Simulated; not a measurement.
# The crystal structure of RuP₂

RuP₂ in the orthorhombic space group Pnnm; a = 5.103 Å, b = 5.868 Å and c = 2.862 Å. The picture shows the structure after relaxing cell and atoms with PBEsol.

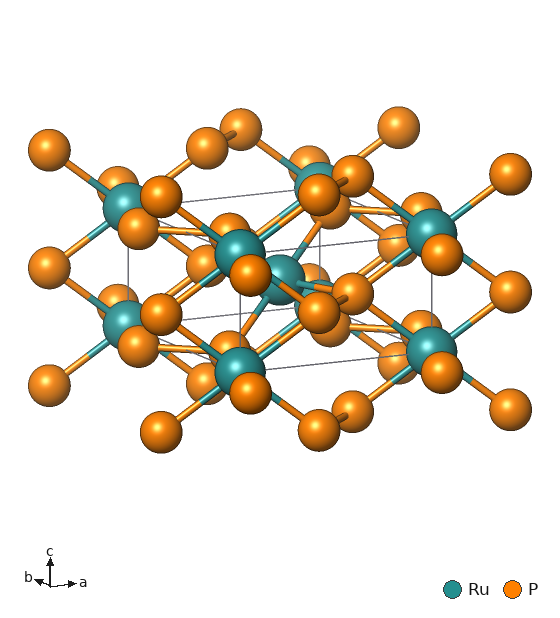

The frame is the conventional cell. Atoms beyond the cell are drawn where they complete the neighbours of those inside.

## Read from the plot

1. By how many P atoms is Ru surrounded, and in which shape?
2. And seen from P: to which atoms is it bound?

## Answers

1. Six P, at the corners of a distorted octahedron, 2.33–2.36 Å away.
2. To one P and three Ru.

The structure is taken as given: this run doesn't tell whether it is the form that the compound takes at room conditions.

Measured cost: 46 s on 1 thread of Arm Neoverse V2, shared host (cell relaxation, PBEsol, P2Ru, 6 atoms, k-mesh 5×5×9, cutoff 420 eV).
